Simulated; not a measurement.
# Hyperfine shifts in K2NiF4 from spin-polarised DFT

Aim: the shifts that the unpaired electrons of Ni give to the NMR lines of 19F and 39K in K2NiF4 at 298 K.

Method: DFT, PBEsol+U, plane-wave PAW, default files (PAW set soft_2), collinear spin, scalar-relativistic.

### Step 1. The starting structure

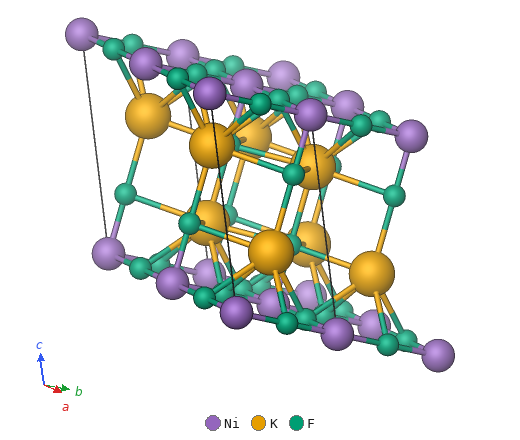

The starting structure, seen slightly off an axis (nickel purple, potassium orange, fluorine teal). 1×2×1 cells are drawn. Some periodic images of atoms are drawn too.

The cell is an entry of the Crystallography Open Database; it need not be the form that is stable at ambient conditions. The run's cell holds 14 atoms, a multiple of the primitive cell, so that one ion can be reversed against another. The atoms were relaxed beforehand at this level of theory at fixed cell, with all moments parallel.

### Step 2. The ferromagnetic state

The hyperfine field is read from the state with all Ni moments parallel, which stands for the saturated paramagnet. A Hubbard U holds the open shell closer to the ion than the plain functional does, which changes how much spin reaches the ligands.

input.yaml reads:

```yaml
crystal:
  lattice:
    - [0.0, -8.012, 0.0]
    - [4.006, 0.0, 0.0]
    - [-2.003, 2.003, 6.538]
  atoms:
    - { symbol: Ni, position: [0.0, 0.0, 0.0], spin: 2.0 }
    - { symbol: Ni, position: [0.5, 0.0, 0.0], spin: 2.0 }
    - { symbol: K, position: [0.3225101, 0.6450201349, 0.2900402698] }
    - { symbol: K, position: [0.8225101, 0.6450201349, 0.2900402698] }
    - { symbol: K, position: [0.1774899, 0.3549798651, 0.7099597302] }
    - { symbol: K, position: [0.6774899, 0.3549798651, 0.7099597302] }
    - { symbol: F, position: [0.25, 0.0, 0.0] }
    - { symbol: F, position: [0.75, 0.0, 0.0] }
    - { symbol: F, position: [0.0, 0.5, 0.0] }
    - { symbol: F, position: [0.5, 0.5, 0.0] }
    - { symbol: F, position: [0.4231459753, 0.8462920032, 0.6925840064] }
    - { symbol: F, position: [0.9231459753, 0.8462920032, 0.6925840064] }
    - { symbol: F, position: [0.0768540247, 0.1537079968, 0.3074159936] }
    - { symbol: F, position: [0.5768540247, 0.1537079968, 0.3074159936] }
magnetization:
  spin_polarized: true
kpoints:
  mp_grid: { grid: [3, 6, 6] }
scf:
  lower_state_search: "off"
  occupations: { method: fermi_dirac, width: 0.02 }
hamiltonian:
  xc: pbesol
  hubbard: [{ species: Ni, l: d, u_eff: 5 }]
output:
  efg:
    contact_densities: true
    quadrupole_moments_barn: { Ni: 0.162, K: 0.0603 }
  forces: false
  write_density: true
  write_potential: true
  elf: true
  volumetric_format: npy
```

Command:

```console
$ dft run input.yaml --threads 4 --pin off --max-ram 8192MiB --backend cpu --events-out ev --progress --plain --runs-dir out
```

Numbers of over 12 decimals in the logs are rounded to 6 here.

What it wrote:

```text
[a pick of lines, long numbers rounded; other set-up, energy and force rows are left out]
Functional definition: PBEsol
Crystal: 14 atoms, lattice volume = 209.844 Å³
Basis set: ecut = 420 eV, 4087 PW (Γ)
Symmetry: 8 space group operations
Magnetic group: BNS 139.531 (UNI 1191), of the structure as read, at distance tolerance 5.9e-5 Å
k-points: 34 of 108
Functional: x = pbesol(κ = 0.804, μ = 0.123457), c = pbesol(β = 0.046)
SCF iter   1: F=—  HF=-24128.027238 eV  |F-HF|=—  |Δ(HF+E_count)|=         —  Δρ=2.67e-1 (↑1.27e-1 ↓2.67e-1)  dr2=2.37e2  dr2_m=1.50e1  M=0.970 μB ∫|m|=0.971 μB  β_m=0.30  ethr=3.10e-3  ⟨swp⟩=8.9  Hψ=23895  notcnv=0  defer=85
preconditioner: auto → Kerker (q_TF=auto, 2.513 Å⁻¹)  [metal: Δε(μ)=0.000 eV  Ē_g=14.687 eV  σ=0.020 eV  W_gap=0.01  n_scr=62 (ndim 8)  ℏωp=26.1 eV  f_vac=0.060  D(μ)=31.85/eV (n_scr^D=498)]
SCF iter   2: F=—  HF=-24085.438800 eV  |F-HF|=—  |Δ(HF+E_count)|=    4.26e1  Δρ=4.84e-2 (↑3.44e-2 ↓4.84e-2)  dr2=8.71e0  dr2_m=1.01e0  M=3.879 μB ∫|m|=3.905 μB  β_m=0.30  ethr=3.10e-3  ⟨swp⟩=4.0  Hψ=13953  notcnv=0  defer=655
preconditioner: auto → Resta (q_TF=auto, 2.513 Å⁻¹)  ε∞=4.2  [insulator: Δε(μ)=0.075 eV  Ē_g=14.655 eV  σ=0.020 eV  W_gap=0.62  n_scr=62 (ndim 8)  ℏωp=26.1 eV  f_vac=0.067  D(μ)=7.06/eV (n_scr^D=62)  ε∞_Penn≈4.2]
SCF iter   3: F=—  HF=-24084.384301 eV  |F-HF|=—  |Δ(HF+E_count)|=    1.05e0  Δρ=3.47e-2 (↑2.02e-2 ↓3.47e-2)  dr2=3.58e0  dr2_m=5.53e-1  M=4.000 μB ∫|m|=4.051 μB  β_m=0.30  ethr=3.10e-3  ⟨swp⟩=2.7  Hψ=10968  notcnv=0  defer=713
SCF iter   4: F=—  HF=-24084.671924 eV  |F-HF|=—  |Δ(HF+E_count)|=   2.88e-1  Δρ=1.83e-2 (↑1.13e-2 ↓1.83e-2)  dr2=7.06e-1  dr2_m=2.55e-1  M=4.000 μB ∫|m|=4.066 μB  β_m=0.30  ethr=2.80e-3  ⟨swp⟩=3.1  Hψ=10502  notcnv=0  defer=734
SCF iter   5: F=—  HF=-24085.482477 eV  |F-HF|=—  |Δ(HF+E_count)|=   8.11e-1  Δρ=1.44e-2 (↑8.28e-3 ↓1.44e-2)  dr2=4.81e-1  dr2_m=1.35e-1  M=4.000 μB ∫|m|=4.074 μB  β_m=0.65  ethr=5.52e-4  ⟨swp⟩=3.0  Hψ=6283  notcnv=0  defer=708
SCF iter   6: F=—  HF=-24086.612285 eV  |F-HF|=—  |Δ(HF+E_count)|=    1.13e0  Δρ=7.99e-3 (↑7.99e-3 ↓7.31e-3)  dr2=2.37e-1  dr2_m=5.16e-4  M=4.000 μB ∫|m|=4.076 μB  β_m=0.57  ethr=3.76e-4  ⟨swp⟩=3.5  Hψ=10661  notcnv=0  defer=742
SCF iter   7: F=—  HF=-24086.500008 eV  |F-HF|=—  |Δ(HF+E_count)|=   1.12e-1  Δρ=2.15e-3 (↑1.17e-3 ↓2.15e-3)  dr2=2.67e-2  dr2_m=1.51e-3  M=4.000 μB ∫|m|=4.080 μB  β_m=0.62  ethr=1.85e-4  ⟨swp⟩=2.7  Hψ=11001  notcnv=0  defer=744
SCF iter   8: F=—  HF=-24086.497568 eV  |F-HF|=—  |Δ(HF+E_count)|=   2.44e-3  Δρ=6.30e-4 (↑6.30e-4 ↓6.19e-4)  dr2=4.20e-3  dr2_m=4.88e-5  M=4.000 μB ∫|m|=4.077 μB  β_m=0.78  ethr=2.09e-5  ⟨swp⟩=3.1  Hψ=7465  notcnv=0  defer=743
SCF iter   9: F=—  HF=-24086.498683 eV  |F-HF|=—  |Δ(HF+E_count)|=   1.12e-3  Δρ=4.73e-4 (↑4.63e-4 ↓4.73e-4)  dr2=1.17e-3  dr2_m=5.00e-6  M=4.000 μB ∫|m|=4.076 μB  β_m=0.74  ethr=3.28e-6  ⟨swp⟩=2.7  Hψ=8422  notcnv=0  defer=743
SCF iter  10: F=—  HF=-24086.498682 eV  |F-HF|=—  |Δ(HF+E_count)|=   1.19e-6  Δρ=2.31e-4 (↑8.80e-5 ↓2.31e-4)  dr2=1.43e-4  dr2_m=1.54e-5  M=4.000 μB ∫|m|=4.075 μB  β_m=0.71  ethr=9.13e-7  ⟨swp⟩=2.2  Hψ=8304  notcnv=0  defer=741
SCF iter  11: F=—  HF=-24086.498661 eV  |F-HF|=—  |Δ(HF+E_count)|=   2.12e-5  Δρ=4.79e-5 (↑2.84e-5 ↓4.79e-5)  dr2=7.56e-6  dr2_m=1.27e-6  M=4.000 μB ∫|m|=4.076 μB  β_m=0.83  ethr=1.11e-7  ⟨swp⟩=2.0  Hψ=6841  notcnv=0  defer=741
SCF iter  12: F=—  HF=-24086.499069 eV  |F-HF|=—  |Δ(HF+E_count)|=   4.08e-4  Δρ=2.04e-5 (↑2.04e-5 ↓1.95e-5)  dr2=2.02e-6  dr2_m=8.50e-9  M=4.000 μB ∫|m|=4.076 μB  β_m=0.83  ethr=5.91e-9  ⟨swp⟩=2.0  Hψ=8681  notcnv=0  defer=741
SCF iter  13: F=—  HF=-24086.499070 eV  |F-HF|=—  |Δ(HF+E_count)|=   1.22e-6  Δρ=2.95e-6 (↑2.78e-6 ↓2.95e-6)  dr2=1.13e-7  dr2_m=1.15e-9  M=4.000 μB ∫|m|=4.076 μB  β_m=0.91  ethr=1.58e-9  ⟨swp⟩=2.0  Hψ=8237  notcnv=0  defer=741
iter 14 met the thresholds in force, and the SCF goes on: an eigenvalue changes by 0.21 meV, over its tolerance of 0.06 meV (output.eigenvalues, Limitations)
SCF iter  14: F=-24086.499071 eV  HF=-24086.499071 eV  |F-HF|=3.29e-8  |Δ(HF+E_count)|=   2.37e-7  Δρ=1.04e-6 (↑1.04e-6 ↓1.01e-6)  dr2=1.67e-8  dr2_m=1.06e-11  M=4.000 μB ∫|m|=4.076 μB  β_m=0.96  ethr=7.81e-11  ⟨swp⟩=13.0  Hψ=23995  notcnv=0
iter 15 met the thresholds in force, and the SCF goes on: an eigenvalue changes by 0.06 meV, over its tolerance of 0.05 meV (output.eigenvalues, Limitations)
SCF iter  15: F=-24086.499071 eV  HF=-24086.499071 eV  |F-HF|=8.73e-11  |Δ(HF+E_count)|=   4.05e-8  Δρ=3.80e-7 (↑3.21e-7 ↓3.80e-7)  dr2=7.25e-10  dr2_m=9.17e-12  M=4.000 μB ∫|m|=4.076 μB  β_m=1.00  ethr=1.30e-11  ⟨swp⟩=1.5  Hψ=15184  notcnv=0
SCF iter  16: F=-24086.499071 eV  HF=-24086.499071 eV  |F-HF|=2.76e-9  |Δ(HF+E_count)|=   1.34e-9  Δρ=7.49e-7 (↑6.03e-7 ↓7.49e-7)  dr2=2.61e-9  dr2_m=1.90e-11  M=4.000 μB ∫|m|=4.076 μB  ethr=1.00e-12  ⟨swp⟩=1.0  Hψ=14827  notcnv=0
SCF 1 converged in 16 iterations: F = -24086.499071 eV  dr2 = 2.61e-9
SCF converged after 16 iterations
an eigenvalue changed by more than its tolerance at an iteration that met the thresholds in force, so the SCF went on 2 times, its first undamped step at iteration 15: the last check found none over its tolerance
Magnetization: 4.0000 μB (66.0000 up, 62.0000 down)
Absolute magnetization: 4.0736 μB (∫|ρ↑−ρ↓|, with the PAW one-centre terms)
Per-site moments (μB) at R_I (Å): [(1.732978, 0.826238), (1.732978, 0.826238), (0.000372995, 1.085630), (0.000372995, 1.085630), (0.000372995, 1.085630), (0.000372995, 1.085630), (0.055733, 0.826238), (0.055733, 0.826238), (0.055733, 0.826238), (0.055733, 0.826238), (0.037092, 0.829078), (0.037092, 0.829078), (0.037092, 0.829078), (0.037092, 0.829078)]
Free energy (F): -24086.499071 eV
Fermi energy:    5.756661 eV
--- PAW observables at the nuclei: V_zz in 10²¹ V/m², potentials from the cell's mean, atoms counted from 1 ---
  atom   1  Ni V_zz =    -2.242772   η = 0.0000   by run symmetry: allowed   C_q = -8.7853 MHz
            electrostatic potential = -3562.880129 V   contact ρ = 130106.940461 e/Å³   contact ρ_s (e/Å³): all electrons -1.863739, valence +3.455152
  atom   2  Ni V_zz =    -2.242772   η = 0.0000   by run symmetry: allowed   C_q = -8.7853 MHz
            electrostatic potential = -3562.880129 V   contact ρ = 130106.940461 e/Å³   contact ρ_s (e/Å³): all electrons -1.863739, valence +3.455152
  atom   3  K  V_zz =    -0.484175   η = 0.0000   by run symmetry: allowed   C_q = -0.7060 MHz
            electrostatic potential = -2065.462998 V   contact ρ = 34665.056585 e/Å³   contact ρ_s (e/Å³): all electrons +0.013666, valence +0.013831
  atom   4  K  V_zz =    -0.484175   η = 0.0000   by run symmetry: allowed   C_q = -0.7060 MHz
            electrostatic potential = -2065.462998 V   contact ρ = 34665.056585 e/Å³   contact ρ_s (e/Å³): all electrons +0.013666, valence +0.013831
  atom   5  K  V_zz =    -0.484175   η = 0.0000   by run symmetry: allowed   C_q = -0.7060 MHz
            electrostatic potential = -2065.462998 V   contact ρ = 34665.056585 e/Å³   contact ρ_s (e/Å³): all electrons +0.013666, valence +0.013831
  atom   6  K  V_zz =    -0.484175   η = 0.0000   by run symmetry: allowed   C_q = -0.7060 MHz
            electrostatic potential = -2065.462998 V   contact ρ = 34665.056585 e/Å³   contact ρ_s (e/Å³): all electrons +0.013666, valence +0.013831
  atom   7  F  V_zz =   +10.509667   η = 0.0477   by run symmetry: allowed
            electrostatic potential = -736.197847 V   contact ρ = 3108.858348 e/Å³   contact ρ_s (e/Å³): all electrons +0.839549, valence +0.987341
  atom   8  F  V_zz =   +10.509667   η = 0.0477   by run symmetry: allowed
            electrostatic potential = -736.197847 V   contact ρ = 3108.858348 e/Å³   contact ρ_s (e/Å³): all electrons +0.839549, valence +0.987341
  atom   9  F  V_zz =   +10.509677   η = 0.0477   by run symmetry: allowed
            electrostatic potential = -736.197776 V   contact ρ = 3108.858345 e/Å³   contact ρ_s (e/Å³): all electrons +0.839548, valence +0.987340
  atom  10  F  V_zz =   +10.509677   η = 0.0477   by run symmetry: allowed
            electrostatic potential = -736.197776 V   contact ρ = 3108.858345 e/Å³   contact ρ_s (e/Å³): all electrons +0.839548, valence +0.987340
  atom  11  F  V_zz =    +6.144450   η = 0.0000   by run symmetry: allowed
            electrostatic potential = -736.874508 V   contact ρ = 3109.230759 e/Å³   contact ρ_s (e/Å³): all electrons +0.312866, valence +0.402016
  atom  12  F  V_zz =    +6.144450   η = 0.0000   by run symmetry: allowed
            electrostatic potential = -736.874508 V   contact ρ = 3109.230759 e/Å³   contact ρ_s (e/Å³): all electrons +0.312866, valence +0.402016
  atom  13  F  V_zz =    +6.144450   η = 0.0000   by run symmetry: allowed
            electrostatic potential = -736.874508 V   contact ρ = 3109.230759 e/Å³   contact ρ_s (e/Å³): all electrons +0.312866, valence +0.402016
  atom  14  F  V_zz =    +6.144450   η = 0.0000   by run symmetry: allowed
            electrostatic potential = -736.874508 V   contact ρ = 3109.230759 e/Å³   contact ρ_s (e/Å³): all electrons +0.312866, valence +0.402016
--- Band table (eV; the first three rows and the last of 68) ---
  k-point 0 ↑: bands = ["-99.0127", "-99.0127", "-59.5587", "-59.5583", "-59.5583", "-59.5583", "-59.4742", "-59.4742", "-23.0762", "-23.0328", "-23.0162", "-23.0139", "-17.6599", "-17.4717", "-17.2917", "-17.2296", "-16.4504", "-16.4301", "-16.3994", "-16.3803", "-6.7375", "-6.7183", "-6.6473", "-6.6406", "-6.6042", "-6.6042", "-6.5631", "-6.5631", "-6.5610", "-6.5587", "-6.5174", "-6.5124", "-2.4793", "-1.1012", "- [...]
  k-point 1 ↑: bands = ["-99.0127", "-99.0127", "-59.5587", "-59.5583", "-59.5583", "-59.5583", "-59.4742", "-59.4742", "-23.0723", "-23.0329", "-23.0178", "-23.0162", "-17.6617", "-17.4718", "-17.2917", "-17.2296", "-16.4503", "-16.4278", "-16.3995", "-16.3799", "-6.7335", "-6.7124", "-6.6783", "-6.6192", "-6.6192", "-6.6084", "-6.5657", "-6.5610", "-6.5477", "-6.5477", "-6.5200", "-6.5174", "-2.4793", "-1.0999", "- [...]
  k-point 2 ↑: bands = ["-99.0127", "-99.0127", "-59.5587", "-59.5583", "-59.5583", "-59.5583", "-59.4742", "-59.4742", "-23.0619", "-23.0329", "-23.0282", "-23.0162", "-17.6654", "-17.4718", "-17.2917", "-17.2296", "-16.4503", "-16.4229", "-16.3995", "-16.3796", "-6.7248", "-6.7124", "-6.6784", "-6.6378", "-6.6378", "-6.6084", "-6.5656", "-6.5610", "-6.5357", "-6.5284", "-6.5284", "-6.5174", "-2.4793", "-1.0969", "- [...]
  k-point 33 ↓: bands = ["-96.7666", "-96.7666", "-57.3583", "-57.3583", "-57.3582", "-57.3580", "-57.2901", "-57.2901", "-23.0280", "-23.0196", "-23.0123", "-23.0056", "-17.2688", "-17.2166", "-17.1881", "-17.1850", "-16.3374", "-16.3240", "-16.3224", "-16.3120", "-6.7979", "-6.7747", "-6.7476", "-6.7112", "-6.6882", "-6.6683", "-6.6467", "-6.6146", "-6.5913", "-6.5786", "-6.5460", "-6.5423", "-1.3879", "-0.9762", " [...]
Occupation matrices written to <dir>
```

Wall time 46 s (4 threads of Arm Neoverse V1, shared host); peak memory 1.4 GiB; 2.9 min of CPU time.

The cell holds 4.00 μB on 2 Ni, so S = 1.00. The contact field is B = (2μ₀/3) μB ρ_s, 7.769 T for 1 e/Å³, and A_iso = γB/(2πS) sums over all ions. The valence part leaves out the polarisation of the shells that the files keep in the core (H has none; for Li and Na most or all inner electrons count as valence):

```csv
site,atom,atoms in cell,links to Ni,field (T),valence part (T),A_iso (MHz)
F(1),7,4,bonded to 2 Ni at 2.00 Å,6.52,7.67,261
F(2),11,4,bonded to 1 Ni at 2.01 Å,2.43,3.12,97.4
K,3,4,5 Ni through links of 88 to 90° (12) and 180° (1),0.106,0.107,0.211
```

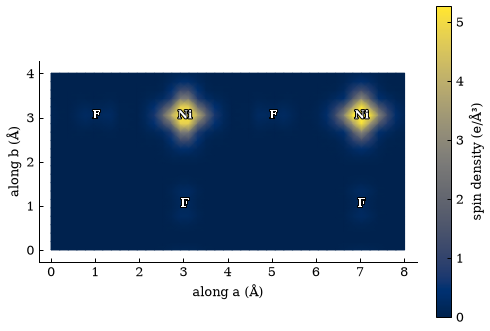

Spin density in the ab plane at fractional z = 0.000, with atoms of Ni and F within 0.2 Å of it. The map starts off the cell's origin, so that atoms lie inside it.

(Continued in part 2 of 2.)

[Logs are printed without paths, hosts, clocks, repeated set-up lines and the standing remarks that a program may print on its own settings, such as how far it seeks lower states.]

[Hosts, paths, dates, database ids (printed as entryN), source tags and the programs' standing remarks are cut or masked in the printed files.]
